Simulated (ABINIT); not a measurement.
Two runs on MgO (Fm-3m).

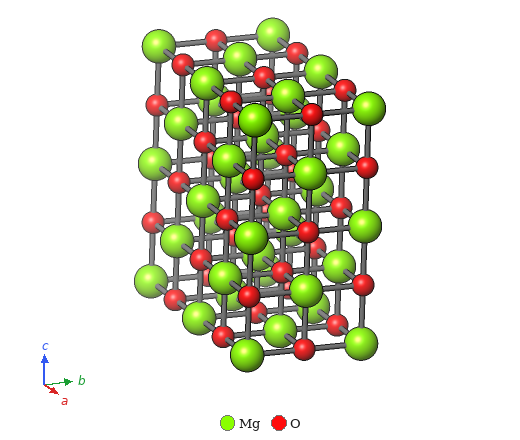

The structure (magnesium green, oxygen red). 2×1×2 conventional cells are drawn. Some periodic images of atoms are drawn too.

The structure is cubic, space group Fm-3m (No. 225). The conventional cell has a = 4.194 Å, b = 4.194 Å, c = 4.194 Å, α = 90.00°, β = 90.00°, γ = 90.00°. Mg has 6 O at 2.10 Å nearest. Nearest to O lie 6 Mg at 2.10 Å. Farther neighbours and most contacts between anions are not listed.

```cif
data_structure
_symmetry_space_group_name_H-M 'P 1'
_symmetry_Int_Tables_number 1
_cell_length_a 2.9656
_cell_length_b 2.9656
_cell_length_c 2.9656
_cell_angle_alpha 60.000
_cell_angle_beta 60.000
_cell_angle_gamma 60.000
_cell_volume 18.44
loop_
_atom_site_label
_atom_site_type_symbol
_atom_site_fract_x
_atom_site_fract_y
_atom_site_fract_z
_atom_site_occupancy
Mg1 Mg 0.00000 0.00000 0.00000 1
O2 O 0.50000 0.50000 0.50000 1
```

The cell and positions are those that the Materials Project relaxed with its own functionals (PBE, PBE+U or r2SCAN), kept fixed.

The first (ABINIT, G0W0 on PBE, norm-conserving files, 6×6×6 mesh, 66 bands, screening to 149.7 eV, Godby-Needs plasmon pole) moved the gap on the mesh from 4.89 eV to 7.07 eV.

What gap does the second give (ABINIT, G0W0 on PBE, norm-conserving files, 6×6×6 mesh, 100 bands, screening to 203.5 eV, Godby-Needs plasmon pole)?

7.18 eV, that is +0.12 eV from the first. More bands and a higher cutoff deepen the correlation part, unequally for the two edges.

In the G0W0 run levels were corrected at 3 k points alone, so a gap called «on the mesh» is the least over those, and an edge elsewhere would be missed.

Wall times in the study that this comes from, which may hold more runs than are used here (ABINIT, PBE, MgO, 2 atoms, cutoff 38 Ha), all on 4 MPI ranks of Arm Neoverse V2, shared host:

| run | k-mesh | bands | screening cutoff | frequencies | wall time |
| --- | --- | --- | --- | --- | --- |
| SCF | 8×8×8 | – | – | – | 4 s |
| states at fixed density | 6×6×6 | 484 | – | – | 13 s |
| screening | 6×6×6 | 66 | 5.5 Ha | plasmon pole | 33 s |
| G0W0 self-energy | 6×6×6 | 66 | 5.5 Ha | plasmon pole | 4 s |
| screening | 6×6×6 | 100 | 7.5 Ha | plasmon pole | 55 s |
| G0W0 self-energy | 6×6×6 | 100 | 7.5 Ha | plasmon pole | 7.7 s |

Each time is that of one step. Some steps read the files of earlier runs, which need not all be listed here.

[Paths, hosts, dates, memory and timing lines, banners, echoed tables and standing remarks are left out of the program output.]

[Logs are printed without paths, hosts, clocks, repeated set-up lines and the standing remarks that a program may print on its own settings, such as how far it seeks lower states.]

[Runs of the session that timed out or met a known fault of the program may be left out.]

[Hosts, paths, dates, database ids (printed as entryN), source tags and the programs' standing remarks are cut or masked in the printed files.]

[G0W0 gaps are taken among the corrected bands and points alone; a level outside them can change the order at an edge.]

[Where the unnamed code stands beside ABINIT at settings called matched, ABINIT's density can come from a denser mesh and the files from another edition; pairs whose starting gaps differed by over 0.03 eV were left out, so agreement reads better than it is.]
